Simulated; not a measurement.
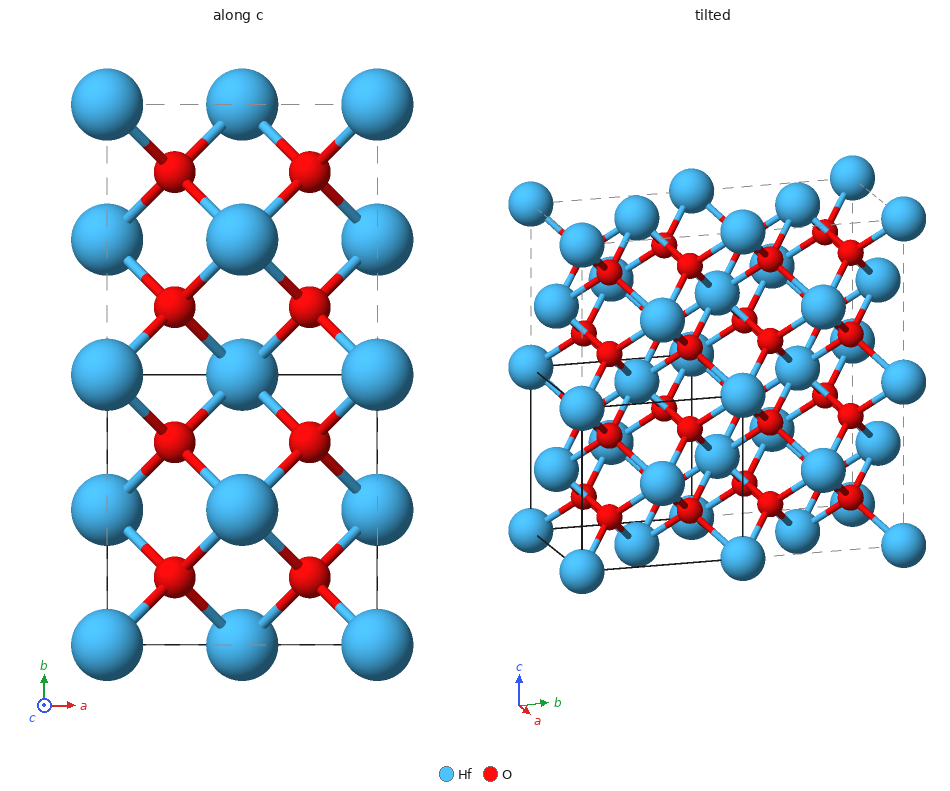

Structure drawing (ball-and-stick), viewed along the c axis and slightly off an axis. Shown are 1×2×2 repeats of the conventional unit cell, one of them outlined in solid lines.

HfO₂, space group Fm-3m (No. 225), a = 5.06 Å, b = 5.06 Å, c = 5.06 Å, α = 90.00°, β = 90.00°, γ = 90.00°.

Electronic-structure method: DFT PBE, scalar-relativistic, plane waves, PAW. Parameters: plane-wave cutoff 420 eV, k-points about 0.27 Å⁻¹ apart, no spin polarisation.

### Does it come out as a metal, or with a gap?

An insulator at this level, with a gap of 3.80 eV on the k-mesh (the true edges may lie between mesh points, so the gap can be somewhat smaller).

Starting structure: a structure as deposited in the Crystallography Open Database. It was relaxed with the program, DFT PBE, scalar-relativistic, plane waves, PAW under a constraint or pressure on the cell, so some stress remains.

At this level of theory the cell isn't at rest (compressed, at 6 GPa), so its distances can differ from those at equilibrium, the more so the softer the solid.

Time and hardware: a run of the PBE cell relaxation behind this (3 atoms in its input) took 6.8 s of wall time on one thread of Intel Xeon Platinum 8488C (Sapphire Rapids), with a peak memory of 0.38 GiB. The host was shared with other jobs. The program was a development build.
